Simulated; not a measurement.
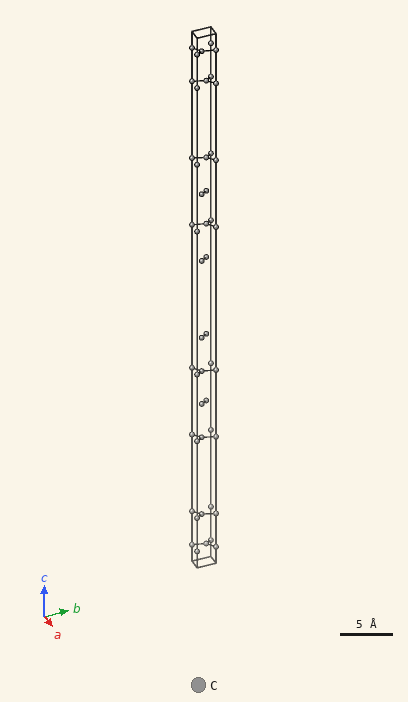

*The starting structure (ball-and-stick view of the cell 3 times as large as that of the calculation, set on its symmetry axes, seen slightly off an axis). An atom can appear more than once, as a periodic image.*

Near neighbours in the periodic cell (some may lie outside the picture): C has 3 C at 1.42 Å.

# Geometry relaxation of C (part 1 of 3)

The run: geometry relaxation of C (8 atoms in the cell). Method and program: DFT PBE, scalar-relativistic, plane waves, PAW, no spin polarisation.

The structure derives from an entry of the Crystallography Open Database.

**Input file**
```yaml
crystal:
  lattice:
    - [1.2299994602, 0.7101405194, 17.83333]
    - [-1.2299994602, 0.7101405194, 17.83333]
    - [0.0, -1.4202810389, 17.83333]
  atoms:
    - { symbol: C, position: [0.239, 0.239, 0.239] }
    - { symbol: C, position: [0.761, 0.761, 0.761] }
    - { symbol: C, position: [0.094, 0.094, 0.094] }
    - { symbol: C, position: [0.906, 0.906, 0.906] }
    - { symbol: C, position: [0.031, 0.031, 0.031] }
    - { symbol: C, position: [0.969, 0.969, 0.969] }
    - { symbol: C, position: [0.365, 0.365, 0.365] }
    - { symbol: C, position: [0.635, 0.635, 0.635] }
basis:
  ecutwfc: 420
kpoints:
  mp_grid: { grid: [12, 12, 12] }
hamiltonian:
  xc: pbe
scf:
  occupations: { method: gaussian, width: 0.1 }
output:
  forces: true
  stress: true
  eigenvalues: true
relax:
  adjacent_minimum: "off"
  f_tol: 0.05
  max_steps: 80
  cell: { stress_tol: 0.5 }
```

Machine: 1 thread of Arm Neoverse V2, 24 GiB of memory available, shared host.

Command:
```bash
dft run input.yaml --threads 1 --pin off --max-ram 2560MiB --backend cpu --events-out ev --progress --plain --runs-dir out
```

**The program's output**
```
basis.fft_grid_basis auto: the FFT boxes are laid along the combinations [[1, 0, -1], [0, 1, -1], [0, 0, 1]] of the cell's own vectors, 2.460, 2.460 and 17.890 Å long. The dense box has 18×18×120 points. Along the cell's own vectors, as sized, it would have 120×120×120, 44.44 times as many. Of the 12 symmetry operations that the crystal satisfies within crystal.symmetry.tolerance (time reversal apart; of a slab, those that keep its plane) the dense box along the cell's own vectors carries 12, and the one as laid loses 8 of those. basis.fft_grid_basis: typed keeps the cell's own vectors: state it where this run's energies or levels are differenced outside the engine with another run's, or held beside a run that keeps those vectors.
Engine: dft, aarch64-unknown-linux-gnu
Pseudopotentials: kind: paw
Pseudopotential: C, paw, valence charge 4, recommended cutoff 420 eV (normal), C.paw
Functional definition: PBE
  parameter kappa = 0.804
  parameter beta = 0.06672455060314922
  exchange = pbe_x(kappa = kappa, mu = beta*pi^2/3)
  correlation = pbe_c(beta = beta)
Crystal: 8 atoms, lattice volume = 93.462 Å³
Basis set: ecut = 420 eV, 1769 PW (Γ), FFT grids on a1−a3, a2−a3, a3, exchange–correlation on 36×36×240 points (8 copies of the dense FFT grid, shifted against one another)
Bands: 24, of which v1, the nominal top of the filled ones, is band 16 counted from 1 (15 counted from 0)
Symmetry: 12 space group operations
Space group: R-3m (ITA 166), of the structure as read, at distance tolerance 4.5e-5 Å
k-points: 189 of 1728
Non-local potential: C, projectors of the file, l = 0: 2, l = 1: 2, l = 2: 1
PAW form: soft (Blöchl's): semilocal exchange-correlation on the pseudo side does not see the compensation charge
PAW one-centre angular grid: C, 110 points (default); XC on 64 Gauss nodes
Initial density: superposition of atomic densities (neutral atoms: chi_scale 0, normalization atom), corrected by the library's trained network
Initial wavefunctions: pseudopotential atomic-orbital guess
Functional: x = pbe(κ = 0.804, μ = 0.2195149727645171), c = pbe(β = 0.06672455060314922)
SCF iter   1: F=—  HF=-2007.415867 eV  |F-HF|=—  |Δ(HF+E_count)|=         —  Δρ=2.72e-3  dr2=7.81e-3  ethr=1.77e-3  ⟨swp⟩=6.9  Hψ=23796  notcnv=0  defer=17
preconditioner: auto → LDOS  [metal: Δε(μ)=0.043 eV  Ē_g=15.508 eV  σ=0.100 eV  W_gap=0.24  n_scr=12 (ndim 8)  ℏωp=21.7 eV  f_vac=0.252  D(μ)=0.61/eV (n_scr^D=6)  β→1.0]
SCF iter   2: F=—  HF=-2007.417347 eV  |F-HF|=—  |Δ(HF+E_count)|=   1.48e-3  Δρ=9.49e-4  dr2=1.97e-3  ethr=2.44e-5  ⟨swp⟩=2.0  Hψ=9487  notcnv=0  defer=266
SCF iter   3: F=—  HF=-2007.416895 eV  |F-HF|=—  |Δ(HF+E_count)|=   4.51e-4  Δρ=4.50e-4  dr2=4.50e-4  ethr=6.16e-6  ⟨swp⟩=2.4  Hψ=7371  notcnv=0  defer=266
SCF iter   4: F=—  HF=-2007.416812 eV  |F-HF|=—  |Δ(HF+E_count)|=   8.35e-5  Δρ=8.65e-5  dr2=1.56e-5  ethr=1.41e-6  ⟨swp⟩=2.2  Hψ=5752  notcnv=0  defer=266
SCF iter   5: F=—  HF=-2007.416853 eV  |F-HF|=—  |Δ(HF+E_count)|=   4.14e-5  Δρ=5.54e-5  dr2=3.39e-6  ethr=4.88e-8  ⟨swp⟩=2.3  Hψ=7206  notcnv=0  defer=259
SCF iter   6: F=-2007.416853 eV  HF=-2007.416853 eV  |F-HF|=1.43e-7  |Δ(HF+E_count)|=   6.95e-7  Δρ=7.50e-6  dr2=4.21e-8  ethr=3.13e-10  ⟨swp⟩=10.8  Hψ=28244  notcnv=0
SCF 1 converged in 6 iterations: F = -2007.416853 eV  dr2 = 4.21e-8
  greatest PAW one-centre occupation: 0.674 electrons in one spin orbital (limit 2), on the C atom at site 5 (counted from 0), in its partial waves of l = 0
relax step   1: F+E_penalty+E_count = -2007.41685280 eV  Δ(F+E_penalty+E_count) = +0.000e0 eV  max|allowed force component| = 6.008e-1 eV/Å  Δτ_max = 0.0000 Å  P = +2.141 GPa  Ω = 93.462 Å³  (6 SCF iters, dr2 threshold 1.00e-7 eV, accepted)
Crystal: 8 atoms, lattice volume = 97.929 Å³
Basis set: ecut = 420 eV, 1857 PW (Γ), FFT grids on a1−a3, a2−a3, a3, exchange–correlation on 36×36×240 points (8 copies of the dense FFT grid, shifted against one another)
Initial density: handed on by an earlier stage of this run
Initial wavefunctions: those handed on with the density
SCF iter   1: F=—  HF=-2007.953345 eV  |F-HF|=—  |Δ(HF+E_count)|=         —  Δρ=4.24e-2  dr2=1.66e0  ethr=3.10e-3  ⟨swp⟩=9.4  Hψ=25107  notcnv=0  defer=5
preconditioner: auto → LDOS  [metal: Δε(μ)=0.059 eV  Ē_g=15.251 eV  σ=0.100 eV  W_gap=0.32  n_scr=12 (ndim 8)  ℏωp=21.2 eV  f_vac=0.285  D(μ)=0.70/eV (n_scr^D=6)  β→1.0]
SCF iter   2: F=—  HF=-2007.940654 eV  |F-HF|=—  |Δ(HF+E_count)|=   1.27e-2  Δρ=2.42e-2  dr2=1.77e0  ethr=3.10e-3  ⟨swp⟩=3.4  Hψ=10559  notcnv=0  defer=629
preconditioner: auto → none  [insulator: Δε(μ)=0.292 eV  Ē_g=15.426 eV  σ=0.100 eV  W_gap=0.96  n_scr=12 (ndim 8)  ℏωp=21.2 eV  f_vac=0.251  D(μ)=0.05/eV (n_scr^D=0)  ε∞_Penn≈2.9  β→0.5]
SCF iter   3: F=—  HF=-2007.502111 eV  |F-HF|=—  |Δ(HF+E_count)|=   4.39e-1  Δρ=6.56e-3  dr2=1.52e-1  ethr=3.10e-3  ⟨swp⟩=3.0  Hψ=8829  notcnv=0  defer=624
SCF iter   4: F=—  HF=-2007.492224 eV  |F-HF|=—  |Δ(HF+E_count)|=   9.89e-3  Δρ=4.60e-3  dr2=9.55e-2  ethr=4.74e-4  ⟨swp⟩=2.2  Hψ=6849  notcnv=0  defer=660
SCF iter   5: F=—  HF=-2007.481684 eV  |F-HF|=—  |Δ(HF+E_count)|=   1.05e-2  Δρ=2.63e-3  dr2=2.45e-2  ethr=2.98e-4  ⟨swp⟩=1.4  Hψ=4346  notcnv=0  defer=660
SCF iter   6: F=—  HF=-2007.480873 eV  |F-HF|=—  |Δ(HF+E_count)|=   8.12e-4  Δρ=9.56e-4  dr2=3.66e-3  ethr=7.65e-5  ⟨swp⟩=1.4  Hψ=5710  notcnv=0  defer=665
SCF iter   7: F=—  HF=-2007.480775 eV  |F-HF|=—  |Δ(HF+E_count)|=   9.80e-5  Δρ=5.37e-4  dr2=2.04e-4  ethr=1.15e-5  ⟨swp⟩=1.0  Hψ=4043  notcnv=0  defer=662
SCF iter   8: F=—  HF=-2007.480820 eV  |F-HF|=—  |Δ(HF+E_count)|=   4.48e-5  Δρ=3.36e-4  dr2=5.51e-4  ethr=6.38e-7  ⟨swp⟩=2.2  Hψ=6364  notcnv=0  defer=663
SCF iter   9: F=—  HF=-2007.480790 eV  |F-HF|=—  |Δ(HF+E_count)|=   2.92e-5  Δρ=1.63e-4  dr2=1.30e-4  ethr=6.38e-7  ⟨swp⟩=1.0  Hψ=3884  notcnv=0  defer=661
SCF iter  10: F=—  HF=-2007.480781 eV  |F-HF|=—  |Δ(HF+E_count)|=   9.11e-6  Δρ=2.66e-5  dr2=1.52e-6  ethr=4.06e-7  ⟨swp⟩=1.0  Hψ=3875  notcnv=0  defer=661
SCF iter  11: F=-2007.480782 eV  HF=-2007.480782 eV  |F-HF|=5.03e-8  |Δ(HF+E_count)|=   4.12e-7  Δρ=7.04e-6  dr2=8.20e-8  ethr=2.50e-9  ⟨swp⟩=17.4  Hψ=27738  notcnv=0
SCF 2 converged in 11 iterations: F = -2007.480782 eV  dr2 = 8.20e-8
  greatest PAW one-centre occupation: 0.673 electrons in one spin orbital (limit 2), on the C atom at site 5 (counted from 0), in its partial waves of l = 0
relax step   2: F+E_penalty+E_count = -2007.48078166 eV  Δ(F+E_penalty+E_count) = -6.393e-2 eV  max|allowed force component| = 2.037e-1 eV/Å  Δτ_max = 0.1942 Å  P = +0.303 GPa  Ω = 97.929 Å³  energy of the carried Pulay correction = -1.124e-2 eV  (11 SCF iters, dr2 threshold 8.00e-7 eV, accepted)
Crystal: 8 atoms, lattice volume = 98.342 Å³
SCF iter   1: F=—  HF=-2007.930357 eV  |F-HF|=—  |Δ(HF+E_count)|=         —  Δρ=4.18e-2  dr2=1.46e0  ethr=3.10e-3  ⟨swp⟩=8.6  Hψ=23453  notcnv=0  defer=3
preconditioner: auto → LDOS  [metal: Δε(μ)=0.027 eV  Ē_g=15.325 eV  σ=0.100 eV  W_gap=0.15  n_scr=12 (ndim 8)  ℏωp=21.2 eV  f_vac=0.273  D(μ)=0.69/eV (n_scr^D=6)  β→1.0]
SCF iter   2: F=—  HF=-2007.857037 eV  |F-HF|=—  |Δ(HF+E_count)|=   7.33e-2  Δρ=2.20e-2  dr2=1.41e0  ethr=3.10e-3  ⟨swp⟩=3.3  Hψ=10773  notcnv=0  defer=643
SCF iter   3: F=—  HF=-2007.512929 eV  |F-HF|=—  |Δ(HF+E_count)|=   3.44e-1  Δρ=3.80e-3  dr2=1.41e-1  ethr=3.10e-3  ⟨swp⟩=2.5  Hψ=7811  notcnv=0  defer=652
SCF iter   4: F=—  HF=-2007.500528 eV  |F-HF|=—  |Δ(HF+E_count)|=   1.24e-2  Δρ=2.85e-3  dr2=5.82e-2  ethr=4.39e-4  ⟨swp⟩=1.5  Hψ=6160  notcnv=0  defer=651
SCF iter   5: F=—  HF=-2007.494441 eV  |F-HF|=—  |Δ(HF+E_count)|=   6.09e-3  Δρ=1.22e-3  dr2=1.05e-2  ethr=1.82e-4  ⟨swp⟩=1.0  Hψ=4303  notcnv=0  defer=651
SCF iter   6: F=—  HF=-2007.493629 eV  |F-HF|=—  |Δ(HF+E_count)|=   8.12e-4  Δρ=3.85e-4  dr2=5.00e-4  ethr=3.28e-5  ⟨swp⟩=1.0  Hψ=3887  notcnv=0  defer=651
SCF iter   7: F=—  HF=-2007.493510 eV  |F-HF|=—  |Δ(HF+E_count)|=   1.19e-4  Δρ=1.29e-4  dr2=1.32e-4  ethr=1.56e-6  ⟨swp⟩=2.1  Hψ=5749  notcnv=0  defer=651
SCF iter   8: F=—  HF=-2007.493504 eV  |F-HF|=—  |Δ(HF+E_count)|=   6.91e-6  Δρ=5.03e-5  dr2=1.19e-5  ethr=4.11e-7  ⟨swp⟩=1.0  Hψ=3926  notcnv=0  defer=651
SCF iter   9: F=—  HF=-2007.493503 eV  |F-HF|=—  |Δ(HF+E_count)|=   4.19e-7  Δρ=2.53e-5  dr2=3.07e-6  ethr=3.72e-8  ⟨swp⟩=1.6  Hψ=4720  notcnv=0  defer=651
SCF iter  10: F=—  HF=-2007.493503 eV  |F-HF|=—  |Δ(HF+E_count)|=   4.81e-8  Δρ=1.48e-5  dr2=1.48e-6  ethr=2.50e-9  ⟨swp⟩=16.5  Hψ=25666  notcnv=0
SCF iter  11: F=-2007.493503 eV  HF=-2007.493503 eV  |F-HF|=3.45e-10  |Δ(HF+E_count)|=   8.68e-8  Δρ=1.99e-6  dr2=3.55e-9  ethr=2.50e-9  ⟨swp⟩=7.7  Hψ=16428  notcnv=0
SCF 3 converged in 11 iterations: F = -2007.493503 eV  dr2 = 3.55e-9
  greatest PAW one-centre occupation: 0.672 electrons in one spin orbital (limit 2), on the C atom at site 5 (counted from 0), in its partial waves of l = 0
relax step   3: F+E_penalty+E_count = -2007.49350301 eV  Δ(F+E_penalty+E_count) = -1.272e-2 eV  max|allowed force component| = 1.626e-2 eV/Å  Δτ_max = 0.1375 Å  P = +0.061 GPa  Ω = 98.342 Å³  energy of the carried Pulay correction = -1.225e-2 eV  (11 SCF iters, dr2 threshold 8.00e-7 eV, accepted)
Crystal: 8 atoms, lattice volume = 97.982 Å³
SCF iter   1: F=—  HF=-2007.985214 eV  |F-HF|=—  |Δ(HF+E_count)|=         —  Δρ=4.38e-2  dr2=1.63e0  ethr=3.10e-3  ⟨swp⟩=10.2  Hψ=25925  notcnv=0  defer=5
preconditioner: auto → LDOS  [metal: Δε(μ)=0.056 eV  Ē_g=15.320 eV  σ=0.100 eV  W_gap=0.31  n_scr=12 (ndim 8)  ℏωp=21.2 eV  f_vac=0.285  D(μ)=0.76/eV (n_scr^D=6)  β→1.0]
SCF iter   2: F=—  HF=-2007.916550 eV  |F-HF|=—  |Δ(HF+E_count)|=   6.87e-2  Δρ=2.34e-2  dr2=1.62e0  ethr=3.10e-3  ⟨swp⟩=3.1  Hψ=10225  notcnv=0  defer=624
preconditioner: auto → none  [insulator: Δε(μ)=0.296 eV  Ē_g=15.309 eV  σ=0.100 eV  W_gap=0.96  n_scr=12 (ndim 8)  ℏωp=21.2 eV  f_vac=0.277  D(μ)=0.06/eV (n_scr^D=0)  ε∞_Penn≈2.9  β→0.5]
SCF iter   3: F=—  HF=-2007.539778 eV  |F-HF|=—  |Δ(HF+E_count)|=   3.77e-1  Δρ=6.70e-3  dr2=2.08e-1  ethr=3.10e-3  ⟨swp⟩=3.1  Hψ=9565  notcnv=0  defer=612
SCF iter   4: F=—  HF=-2007.505733 eV  |F-HF|=—  |Δ(HF+E_count)|=   3.40e-2  Δρ=4.63e-3  dr2=6.32e-2  ethr=6.50e-4  ⟨swp⟩=2.2  Hψ=6445  notcnv=0  defer=648
SCF iter   5: F=—  HF=-2007.500906 eV  |F-HF|=—  |Δ(HF+E_count)|=   4.83e-3  Δρ=2.16e-3  dr2=1.50e-3  ethr=1.97e-4  ⟨swp⟩=1.1  Hψ=4494  notcnv=0  defer=648
SCF iter   6: F=—  HF=-2007.502278 eV  |F-HF|=—  |Δ(HF+E_count)|=   1.37e-3  Δρ=1.36e-3  dr2=6.80e-3  ethr=4.69e-6  ⟨swp⟩=2.4  Hψ=6507  notcnv=0  defer=648
SCF iter   7: F=—  HF=-2007.502070 eV  |F-HF|=—  |Δ(HF+E_count)|=   2.07e-4  Δρ=5.69e-4  dr2=1.78e-3  ethr=4.69e-6  ⟨swp⟩=1.0  Hψ=3899  notcnv=0  defer=648
SCF iter   8: F=—  HF=-2007.502004 eV  |F-HF|=—  |Δ(HF+E_count)|=   6.60e-5  Δρ=1.24e-4  dr2=8.24e-5  ethr=4.69e-6  ⟨swp⟩=1.4  Hψ=3956  notcnv=0  defer=648
SCF iter   9: F=—  HF=-2007.501980 eV  |F-HF|=—  |Δ(HF+E_count)|=   2.47e-5  Δρ=5.95e-5  dr2=3.15e-5  ethr=2.57e-7  ⟨swp⟩=1.9  Hψ=5006  notcnv=0  defer=648
SCF iter  10: F=—  HF=-2007.501980 eV  |F-HF|=—  |Δ(HF+E_count)|=   1.44e-7  Δρ=5.15e-5  dr2=2.73e-5  ethr=9.85e-8  ⟨swp⟩=1.0  Hψ=4242  notcnv=0  defer=648
SCF iter  11: F=—  HF=-2007.501979 eV  |F-HF|=—  |Δ(HF+E_count)|=   1.11e-6  Δρ=3.58e-5  dr2=1.34e-5  ethr=8.52e-8  ⟨swp⟩=1.0  Hψ=3883  notcnv=0  defer=648
SCF iter  12: F=—  HF=-2007.501978 eV  |F-HF|=—  |Δ(HF+E_count)|=   8.12e-7  Δρ=6.19e-6  dr2=3.34e-7  ethr=4.18e-8  ⟨swp⟩=1.0  Hψ=3883  notcnv=0  defer=648
SCF iter  13: F=—  HF=-2007.501978 eV  |F-HF|=—  |Δ(HF+E_count)|=   3.03e-7  Δρ=1.45e-6  dr2=2.63e-9  ethr=2.50e-11  ⟨swp⟩=16.6  Hψ=28904  notcnv=0
SCF iter  14: F=-2007.501978 eV  HF=-2007.501978 eV  |F-HF|=1.22e-9  |Δ(HF+E_count)|=  3.66e-11  Δρ=5.86e-7  dr2=1.36e-9  ethr=8.23e-12  ⟨swp⟩=5.9  Hψ=15776  notcnv=0
SCF 4 converged in 14 iterations: F = -2007.501978 eV  dr2 = 1.36e-9
relax step   4: F+E_penalty+E_count = -2007.50197758 eV  Δ(F+E_penalty+E_count) = -8.475e-3 eV  max|allowed force component| = 1.210e-1 eV/Å  Δτ_max = 0.1953 Å  P = -0.065 GPa  Ω = 97.982 Å³  energy of the carried Pulay correction = -1.137e-2 eV  (14 SCF iters, accepted)
Crystal: 8 atoms, lattice volume = 97.192 Å³
Basis set: ecut = 420 eV, 1831 PW (Γ), FFT grids on a1−a3, a2−a3, a3, exchange–correlation on 36×36×240 points (8 copies of the dense FFT grid, shifted against one another)
```

The PBE cell relaxation behind this (8 atoms in its input) needed 4.8 min (wall time) on one thread of Arm Neoverse V2. The machine was shared, so the time is rough. The program was a development build.
